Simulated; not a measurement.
# Bands of MgTe along high-symmetry lines

MgTe, hexagonal, space group P6₃/mmc (No. 194), a = 4.137 Å and c = 6.742 Å. The plot shows bands taken from an LDA calculation by the program (a plane-wave cutoff of 420 eV and 9 × 9 × 4 k-points). Dots are the computed points. Zero is the top of the valence band.

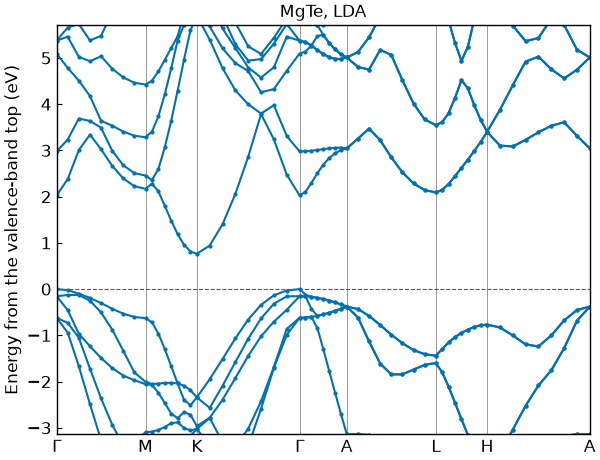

Along this path the valence-band top lies at Γ and the conduction-band bottom at K. That makes an indirect gap of 0.76 eV. Vertical transitions start at 2.02 eV, at Γ. No spin–orbit coupling is included, which for Te changes the bands noticeably. MgTe normally takes another structure (P6₃mc).

| point | highest filled (eV) | lowest empty (eV) | difference (eV) |
| --- | --- | --- | --- |
| Γ | 0.00 | 2.02 | 2.02 |
| M | −0.63 | 2.17 | 2.80 |
| K | −2.34 | 0.76 | 3.10 |
| A | −0.38 | 3.04 | 3.42 |
| L | −1.44 | 2.09 | 3.53 |
| H | −0.77 | 3.40 | 4.17 |

Run times and hardware (LDA, MgTe, 4 atoms, k-mesh 9×9×4, cutoff 420 eV), all on 2 threads of Arm Neoverse V1, shared host:

| run | dense mesh | wall time |
| --- | --- | --- |
| cell relaxation | – | 13 s |
| SCF, dense-mesh levels and bands, from a saved state | 18×18×10 | 20 s |
